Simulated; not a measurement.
# The (100) face of fcc Pb (6-atom slab): surface electronic structure, part 2 of 2

Aim: the bands that angle-resolved photoemission would see on the (100) face of fcc Pb (6-atom slab), and the vacuum level. Spin–orbit coupling is left out of the bands unless a step names it.

DFT, PBEsol, plane-wave PAW, default files, scalar-relativistic.

So far, work function, upper face (eV): step 2 (relaxing the atoms) 3.84.

### Step 3. Bands by layer

The main run: bands along the zone's path, each state's share in the top and middle regions, the DOS and the planar potential.

File input.yaml:

```yaml
crystal:
  lattice:
    - [3.5002068511, 0.0, 0.0]
    - [-3.5002068511, 3.5002068511, 0.0]
    - [0.0, 0.0, 26.3751]
  atoms:
    - { symbol: Pb, position: [1.0, 1.0, 0.72813895] }
    - { symbol: Pb, position: [1.0, 0.5, 0.6427229822] }
    - { symbol: Pb, position: [1.0, 1.0, 0.546919633] }
    - { symbol: Pb, position: [1.0, 0.5, 0.453080367] }
    - { symbol: Pb, position: [1.0, 1.0, 0.3572770178] }
    - { symbol: Pb, position: [1.0, 0.5, 0.27186105] }
kpoints:
  mp_grid: { grid: [16, 16, 1] }
scf:
  occupations: { method: fermi_dirac, width: 0.05 }
  n_extra_bands: 11
hamiltonian:
  xc: pbesol
  pseudopotentials: { kind: paw }
output:
  forces: true
  write_potential: true
  volumetric_format: []
  efg: { contact_densities: true }
  dos:
    projected: true
    de: 0.05
    e_range: [-30, 12]
    method: { smearing: { sigma: 0.15, scheme: gaussian } }
  eigenstates:
    kpoints:
      - [0.5, 0.0, 0.0]
      - [0.45833333, 0.0, 0.0]
      - [0.41666667, 0.0, 0.0]
      - [0.375, 0.0, 0.0]
      - [0.33333333, 0.0, 0.0]
      - [0.29166667, 0.0, 0.0]
      # [... 29 more points ...]
      - [0.05555556, 0.05555556, 0.0]
      - [0.02777778, 0.02777778, 0.0]
    e_range: [-8.0, 4.0]
    unfold:
      supercell_matrix: [[1, 0, 0], [0, 1, 0], [0, 0, 1]]
      layers:
        axis: 3
        edges: [0.120203, 0.405179, 0.405279, 0.594721, 0.594821, 0.879796]
```

Started as:

```bash
$ dft run input.yaml --threads 4 --pin off --max-ram 10240MiB --backend cpu --events-out ev --progress --plain --runs-dir out
```

Numbers of over 12 decimals in the logs are rounded to 6 here.

The program printed:

```text
[...]
Pb: output.efg is read without spin–orbit coupling, which moves field gradients at and beside such atoms by some per cent and up to a factor of two; PAW files take it under magnetization.noncollinear and magnetization.spin_orbit
[...]
Crystal: 6 atoms, lattice volume = 323.133 Å³
Basis set: ecut = 420 eV, 6293 PW (Γ), exchange–correlation on 48×72×360 points (8 copies of the dense FFT grid, shifted against one another)
Bands: 53, of which v1, the nominal top of the filled ones, is band 42 counted from 1 (41 counted from 0)
Symmetry: 16 space group operations
[...]
k-points: 45 of 256
[...]
SCF iter   1: F=—  HF=-70529.046240 eV  |F-HF|=—  |Δ(HF+E_count)|=         —  Δρ=1.78e-3  dr2=6.20e-2  ethr=1.77e-3  ⟨swp⟩=8.4  Hψ=10645  notcnv=0  defer=15
[...]
SCF iter   6: F=-70529.040823 eV  HF=-70529.040823 eV  |F-HF|=9.40e-9  |Δ(HF+E_count)|=   2.30e-8  Δρ=4.17e-6  dr2=8.49e-8  ethr=1.19e-10  ⟨swp⟩=16.2  Hψ=24121  notcnv=0
SCF 1 converged in 6 iterations: F = -70529.040823 eV  dr2 = 8.49e-8
[...]
NSCF: frozen V_eff on 37 k-points
[...]
SCF converged after 6 iterations
Free energy (F): -70529.040823 eV
[...]
Internal energy: -70529.021433 eV  (E = F + TS)
E sigma→0 (E₀):  -70529.031128 eV
Entropy (-TS):   -0.019390 eV (-3.232 meV/atom)
Fermi energy:    4.427600 eV
[...]
--- Forces (eV/Å), atoms counted from 1 ---
  atom   1  Pb     0.00000000     0.00000000     0.02780598
  atom   2  Pb    -0.00000000     0.00000000    -0.03196077
  atom   3  Pb     0.00000000     0.00000000    -0.11213399
  atom   4  Pb     0.00000000     0.00000000     0.11213399
  atom   5  Pb    -0.00000000     0.00000000     0.03196077
  atom   6  Pb     0.00000000     0.00000000    -0.02780598
  max |Σ_I F_I| component: 2.02e-28 eV/Å
--- PAW observables at the nuclei: V_zz in 10²¹ V/m², potentials from the cell's mean, atoms counted from 1 ---
  atom   1  Pb V_zz =    +1.567583   η = 0.0000   by run symmetry: allowed
            electrostatic potential = -17473.496888 V   contact ρ = 16511716.836696 e/Å³
  atom   2  Pb V_zz =    -4.274058   η = 0.0000   by run symmetry: allowed
            electrostatic potential = -17473.597098 V   contact ρ = 16511731.257298 e/Å³
  atom   3  Pb V_zz =    +0.769538   η = 0.0000   by run symmetry: allowed
            electrostatic potential = -17473.500601 V   contact ρ = 16511747.525961 e/Å³
  atom   4  Pb V_zz =    +0.769538   η = 0.0000   by run symmetry: allowed
            electrostatic potential = -17473.500601 V   contact ρ = 16511747.525961 e/Å³
  atom   5  Pb V_zz =    -4.274058   η = 0.0000   by run symmetry: allowed
            electrostatic potential = -17473.597098 V   contact ρ = 16511731.257298 e/Å³
  atom   6  Pb V_zz =    +1.567583   η = 0.0000   by run symmetry: allowed
            electrostatic potential = -17473.496888 V   contact ρ = 16511716.836696 e/Å³
--- Band table (eV; the first three rows and the last of 45) ---
  k-point 0: bands = [... 38 lower, 4.7540, 6.5113, 6.5321, 6.5321, 6.9097, 6.9097, 7.7092, 7.7882, ... 7 higher]
  k-point 1: bands = [... 38 lower, 4.6251, 5.9565, 6.2575, 6.5837, 6.5913, 6.9665, 7.5460, 7.6575, ... 7 higher]
  k-point 2: bands = [... 38 lower, 4.1384, 4.9571, 5.4597, 6.0513, 6.7651, 6.7674, 7.1352, 7.6597, ... 7 higher]
  k-point 44: bands = [... 38 lower, 1.5983, 1.5983, 2.4622, 2.4622, 3.8436, 3.8436, 4.8732, 4.8732, ... 7 higher]
```

It took 14 s on 4 threads of Intel Xeon Platinum 8488C (Sapphire Rapids), shared host; peak memory 1.2 GiB; 52 s of CPU time.

This step gave:

| Quantity | Value |
| --- | --- |
| free energy | -70529.0408 eV |
| energy at zero smearing | -70529.0311 eV |
| smearing term TS | 0.01939 eV |
| Fermi energy | 4.428 eV |
| zero of energy | Fermi level |
| share of occupied states in no projected shell | 0.0028 of the occupied states in the window |
| DOS at the Fermi level | 2.346 states/eV/cell |
| work function, upper face | 3.834 eV |
| work function, lower face | 3.834 eV |

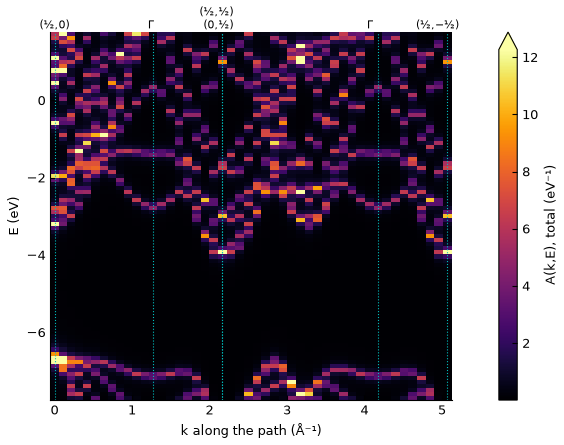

A(k,E), total over k along the path and E. Zero: Fermi level.

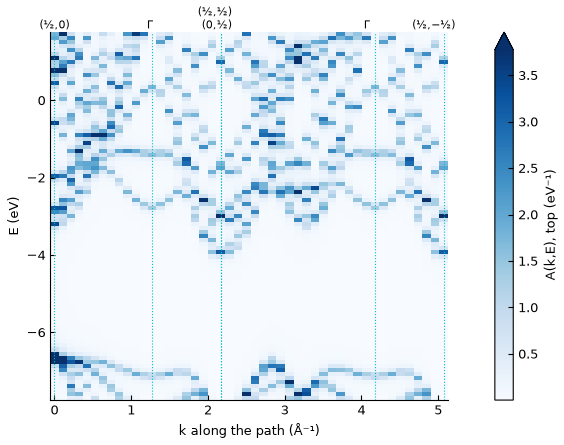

A(k,E), top over k along the path and E. Zero: Fermi level.

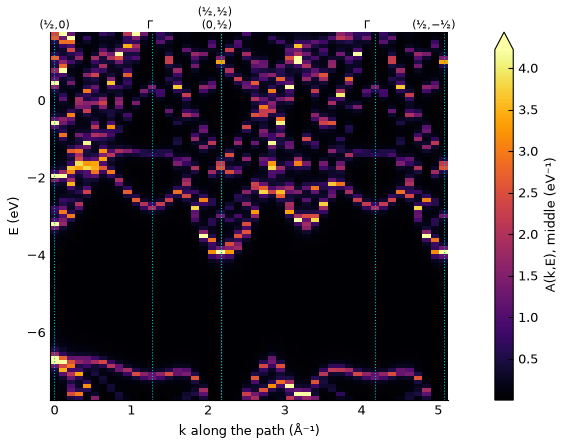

A(k,E), middle over k along the path and E. Zero: Fermi level.

Peaks of A(k,E) at the labelled points: for each region the eleven nearest the zero at most, each over 6 % of that point's highest, and the highest may be left out; weight and spread sum the levels within three half widths or 0.3 eV, so near peaks share levels. Peaks of the spectral function, the first 40 of 77 rows:

| point | weight on | E (eV) | A (1/eV) | weight near the peak | rms spread of levels (eV) |
| --- | --- | --- | --- | --- | --- |
| (½,0) | total | -6.7 | 22.94 | 6 | 0.06 |
| (½,0) | total | -6.6 | 16.91 | 6 | 0.06 |
| (½,0) | total | -3.22 | 12.74 | 2 | 0 |
| (½,0) | total | -2.82 | 12.58 | 2 | 0 |
| (½,0) | total | -1.96 | 12.69 | 2 | 0 |
| (½,0) | total | -0.58 | 12.75 | 2 | 0 |
| (½,0) | total | 0.44 | 13.03 | 2 | 0 |
| (½,0) | total | 0.76 | 13.35 | 2 | 0 |
| (½,0) | total | 1.08 | 13.09 | 2 | 0 |
| (½,0) | total | 1.66 | 12.88 | 2 | 0 |
| (½,0) | top | -6.7 | 6.916 | 2.001 | 0.061 |
| (½,0) | top | -6.6 | 6.84 | 2.001 | 0.061 |
| (½,0) | top | -3.22 | 3.464 | 0.538 | 0 |
| (½,0) | top | -2.82 | 5.589 | 0.896 | 0 |
| (½,0) | top | -1.96 | 3.473 | 0.546 | 0 |
| (½,0) | top | -0.58 | 3.461 | 0.542 | 0 |
| (½,0) | top | 0.44 | 3.221 | 0.483 | 0 |
| (½,0) | top | 0.76 | 5.777 | 0.878 | 0 |
| (½,0) | top | 1.08 | 5.185 | 0.794 | 0 |
| (½,0) | top | 1.66 | 3.83 | 0.593 | 0 |
| (½,0) | middle | -6.72 | 9.685 | 1.996 | 0.044 |
| (½,0) | middle | -3.22 | 5.808 | 0.924 | 0 |
| (½,0) | middle | -2.82 | 1.398 | 0.207 | 0 |
| (½,0) | middle | -1.96 | 5.738 | 0.907 | 0 |
| (½,0) | middle | -0.58 | 5.818 | 0.915 | 0 |
| (½,0) | middle | 0.44 | 6.574 | 1.033 | 0 |
| (½,0) | middle | 0.76 | 1.79 | 0.243 | 0 |
| (½,0) | middle | 1.08 | 2.713 | 0.411 | 0 |
| (½,0) | middle | 1.66 | 5.22 | 0.815 | 0 |
| Γ | total | -7.12 | 6.285 | 1 | 0 |
| Γ | total | -2.76 | 6.306 | 1 | 0 |
| Γ | total | -1.38 | 6.339 | 1 | 0 |
| Γ | total | 0.32 | 6.299 | 1 | 0 |
| Γ | top | -7.12 | 1.918 | 0.305 | 0 |
| Γ | top | -2.76 | 1.85 | 0.293 | 0 |
| Γ | top | -1.38 | 2.657 | 0.419 | 0 |
| Γ | top | 0.32 | 2.215 | 0.352 | 0 |
| Γ | middle | -7.12 | 2.449 | 0.39 | 0 |
| Γ | middle | -2.76 | 2.601 | 0.413 | 0 |
| Γ | middle | -1.38 | 1.018 | 0.16 | 0 |

The DOS has structure finer than the step of the table below, so its rows give means over 2.5 eV, whole bins alone (the curve runs from -19.1 to 1.57 eV). Peaks (eV: height): total -16.93: 132; Pb 6p -2.52: 4.68, -0.93: 3.33, 0.38: 3.87, 1.07: 5.21; Pb 6s -7.53: 3.86, -7.03: 4.45, -1.62: 0.656; Pb 5d -16.93: 131.

The DOS by E, zero at the Fermi level; means over each step; values in states/eV/cell:

```
E (eV)   total   Pb 6p    Pb 6s    Pb 5d
 -17.5    24.0  0.0497   0.0172     23.9
 -15.0  1.6e-4       0        0   1.6e-4
 -12.5   0.134  0.0245    0.110        0
 -10.0    1.60   0.468     1.11  0.00725
  -7.5    3.07   0.386     2.66   0.0167
  -5.0  0.0903  0.0860  0.00235   1.6e-4
  -2.5    3.18    2.82    0.298   0.0134
   0.0    3.43    3.00    0.333   0.0148
```

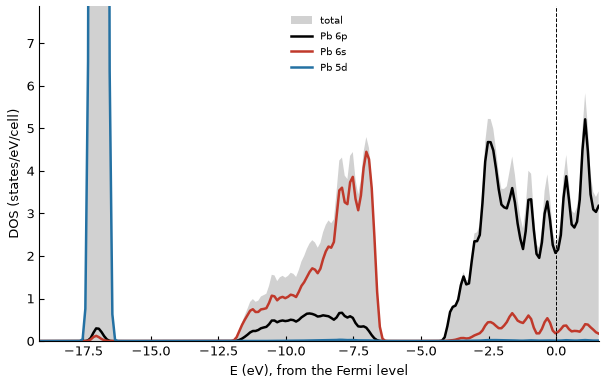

DOS against E. The peaks of deep states run off the scale.

Simulated valence spectra by photon energy, shown to 13 eV, since a deeper line would dwarf them at some energies; the 100 % can be that line's tail at the edge; this run's widths, added to any smearing of the DOS itself: Gaussian 0.3 eV, Lorentzian 0.1 eV plus 0.03 an eV of depth. Table of intensity by binding energy, zero at the Fermi level; values in % of the maximum within 13 eV:

| binding energy (eV) | 21.2 eV | 100 eV | 1486.7 eV | 9251.7 eV |
| --- | --- | --- | --- | --- |
| -1 | 1.29 | 5.62 | 4.32 | 2.05 |
| 0 | 33.3 | 23.8 | 26.1 | 22.5 |
| 1 | 76.2 | 48.8 | 57.0 | 52.1 |
| 2 | 84.9 | 51.3 | 63.5 | 57.5 |
| 3 | 54.7 | 35.1 | 42.0 | 36.5 |
| 4 | 12.1 | 15.1 | 14.9 | 10.4 |
| 5 | 1.89 | 12.5 | 10.1 | 5.19 |
| 6 | 2.97 | 16.6 | 15.5 | 10.2 |
| 7 | 31.5 | 57.8 | 93.4 | 95.8 |
| 8 | 36.0 | 64.4 | 94.5 | 92.6 |
| 9 | 26.1 | 52.0 | 66.1 | 58.5 |
| 10 | 18.8 | 50.6 | 54.8 | 42.5 |
| 11 | 9.83 | 55.8 | 51.5 | 33.1 |
| 12 | - | 67.0 | 48.6 | 19.4 |

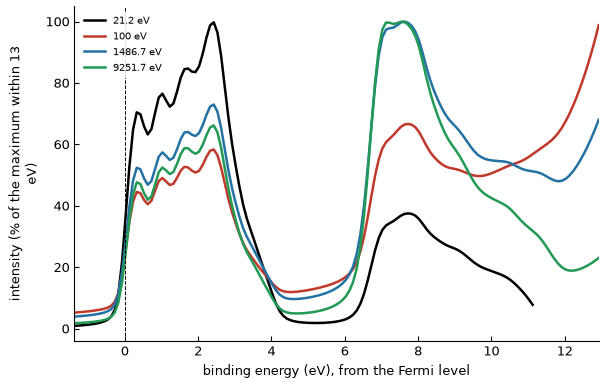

Intensity against binding energy.

Maxima picked by a test of local sharpness, so broad peaks and shoulders can be missing; peaks within 0.45 eV of a curve's cut are left out. Valence peaks, by row:

| photon energy (eV) | binding energy (eV) | height (% of the maximum within 13 eV) | main shell | its share (%) |
| --- | --- | --- | --- | --- |
| 21.2 | 7.7 | 37.53 | Pb 6s | 66.4 |
| 21.2 | 2.4 | 100 | Pb 6p | 96.97 |
| 21.2 | 1.7 | 84.89 | Pb 6p | 95.51 |
| 21.2 | 1 | 76.74 | Pb 6p | 95.42 |
| 21.2 | 0.35 | 70.99 | Pb 6p | 95.91 |
| 100 | 16.95 | 12933 | Pb 5d | 99.99 |
| 100 | 7.7 | 66.67 | Pb 6s | 55.91 |
| 100 | 2.4 | 58.5 | Pb 6p | 70.72 |
| 100 | 1.65 | 52.82 | Pb 6p | 70.53 |
| 100 | 1 | 49.13 | Pb 6p | 70.66 |
| 100 | 0.35 | 44.81 | Pb 6p | 70.99 |
| 1487 | 16.95 | 8788 | Pb 5d | 99.97 |
| 1487 | 7.6 | 100 | Pb 6s | 77.17 |
| 1487 | 2.4 | 73.13 | Pb 6p | 75.23 |
| 1487 | 1.7 | 64.2 | Pb 6p | 69.5 |
| 1487 | 1 | 57.45 | Pb 6p | 68.83 |
| 1487 | 0.35 | 52.8 | Pb 6p | 70.31 |
| 9252 | 16.95 | 2840 | Pb 5d | 99.91 |
| 9252 | 7.55 | 100 | Pb 6s | 88.6 |
| 9252 | 7.15 | 99.83 | Pb 6s | 91.1 |
| 9252 | 2.4 | 66.32 | Pb 6p | 79.53 |
| 9252 | 1.65 | 58.99 | Pb 6p | 71.35 |
| 9252 | 1 | 52.48 | Pb 6p | 71.1 |
| 9252 | 0.35 | 48.04 | Pb 6p | 73.19 |

The planar mean, electrostatic potential oscillates, so the rows of the table below give means over windows of 2.42 Å about each position, cut where the curve ends. Its maxima inside the range that stand out by 2 % of the span (Å: eV): 8.4: -1.19, 10.7: 0.341, 13.2: 0.0786, 15.7: 0.341, 18.0: -1.19. Its minima: 7.2: -9.73, 9.4: -9.76, 12.0: -9.77, 14.4: -9.77, 17.0: -9.76, 19.2: -9.73.

From the Fermi level. Table of planar mean, electrostatic potential by z; means over each step:

```csv
z (Å),"planar mean, electrostatic potential (eV)"
1.21,3.83
3.63,3.81
6.05,-1.47
8.47,-6.49
10.89,-5.06
13.31,-5.35
15.73,-5.04
18.15,-6.50
20.57,-0.117
22.99,3.82
25.41,3.83
```

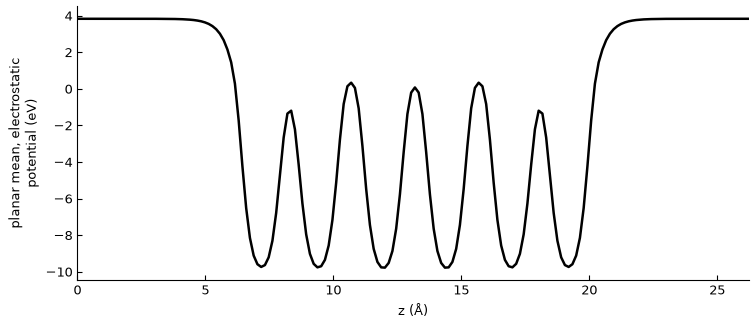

Planar mean, electrostatic potential, plotted against z.

Recipe: projected DOS times atomic cross section and asymmetry factor (linear light, 54.7° from the polarisation), occupied states only, Fermi edge at 77 K, a Lorentzian width of 0.1 eV growing by 0.03 eV per eV of binding energy, and a resolution of 0.3 eV. Each atom is damped by exp[−depth/(λ cos θ)], θ = 60° from the normal, λ from the universal curve. Curves are cut 10 eV under the photon energy, above any shell that the free atom's threshold puts out of reach, or at the lower edge of the window: 11.2 eV at 21.2 eV, 19.1 eV at 100 eV, 19.1 eV at 1486.7 eV and 19.1 eV at 9251.7 eV. Matrix elements of the solid and inelastic losses aren't modelled, nor non-dipole terms, which matter above 3 keV.

How the area divides among the shells (%):

```
shell  21.2 eV  100 eV  1486.7 eV  9251.7 eV
Pb 6s     20.8     0.8        2.3        7.6
Pb 6p     79.2     0.9        1.6        4.3
Pb 5d      0.0    98.4       96.1       88.1
```

Regions along c: top from 15.7 to 23.2 Å, middle from 10.7 to 15.7 Å.

States with weight above 0.08 nearest the zero at (½,0) of the zone, within the window kept, -8.0 to 1.8 eV (levels that the program groups as degenerate share a row):

```
E (eV)  weight, total  weight, top  weight, middle
 -6.69           2.00         0.63            0.75
 -6.59           2.00         0.89            0.22
 -3.21           2.00         0.54            0.92
 -2.83           2.00         0.90            0.21
 -1.97           2.00         0.55            0.91
 -0.58           2.00         0.54            0.92
  0.45           2.00         0.48            1.03
  0.76           2.00         0.88            0.24
  1.08           2.00         0.79            0.41
  1.66           2.00         0.59            0.81
```

States with weight above 0.08 nearest the zero at Γ of the zone, within the window kept, -8.0 to 1.8 eV (levels that the program groups as degenerate share a row):

| E (eV) | weight, total | weight, top | weight, middle |
| --- | --- | --- | --- |
| -7.13 | 1.00 | 0.30 | 0.39 |
| -2.75 | 1.00 | 0.29 | 0.41 |
| -1.38 | 1.00 | 0.42 | 0.16 |
| 0.33 | 1.00 | 0.35 | 0.29 |

States with weight above 0.08 nearest the zero at (0,½) of the zone, within the window kept, -8.0 to 1.8 eV (levels that the program groups as degenerate share a row):

| E (eV) | weight, total | weight, top | weight, middle |
| --- | --- | --- | --- |
| -3.93 | 2.00 | 0.49 | 1.01 |
| -2.97 | 2.00 | 0.88 | 0.24 |
| -1.69 | 2.00 | 0.61 | 0.77 |
| 1.01 | 2.00 | 0.64 | 0.72 |

States with weight above 0.08 nearest the zero at (½,½) of the zone, within the window kept, -8.0 to 1.8 eV (levels that the program groups as degenerate share a row):

```csv
E (eV),"weight, total","weight, top","weight, middle"
-3.93,2.00,0.49,1.01
-2.97,2.00,0.88,0.24
-1.69,2.00,0.61,0.77
1.01,2.00,0.64,0.72
```

The largest force component on a free atom is 0.032 eV/Å, a little over the usual target of 0.03 eV/Å. At the Fermi level the DOS is 2.35 states/eV a cell, and on the broadened curves Pb 6p holds 89 % of the total there.

### Step 4. What came out

```json
{
 "work function": "3.83 eV"
}
```

What this shows: The Fermi level of the (100) face of fcc Pb (6-atom slab) lies 3.83 eV below the vacuum. No level with weight over 0.3 between −3.0 and 1.9 eV at the labelled points has over 36 % of its weight in the top region and under 6 % in the middle, the test used here for a surface state; levels near these limits can still be surface states of a thicker slab. At 21.2 eV the valence spectrum has its highest listed peaks within 10.8 eV at 0.3 eV (Pb 6p), 1.0 eV (Pb 6p), 1.7 eV (Pb 6p), 2.4 eV (Pb 6p) and 7.7 eV (Pb 6s). At 1486.7 eV the valence spectrum has its highest listed peaks within 13 eV at 0.3 eV (Pb 6p), 1.0 eV (Pb 6p), 1.7 eV (Pb 6p), 2.4 eV (Pb 6p) and 7.6 eV (Pb 6s), and the deeper Pb 5d line at 16.9 eV is higher still (without the spin–orbit splitting that a measurement shows). The shell named is the one with most of the intensity, cross sections included, not always the one with most states there. Semilocal functionals put filled localised shells such as Pb 5d too near the top of the filled states. Small or evenly spaced maxima in the DOS and spectra can be ripples of the k-mesh or the slab's few quantum-well levels. Spin–orbit coupling is left out, which matters for the heavy atoms here. The slab's own atoms span 12.0 Å, so bulk bands appear as a few quantum-well levels, and states of the two faces can mix.

[Logs are printed without paths, hosts, clocks, repeated set-up lines and the standing remarks that a program may print on its own settings, such as how far it seeks lower states.]

[Hosts, paths, dates, database ids (printed as entryN), source tags and the programs' standing remarks are cut or masked in the printed files.]

[Maps of the electrostatic potential energy from the program leave out the sawtooth potential of an applied field or a dipole correction, so their vacuum need not be flat; work functions include it.]
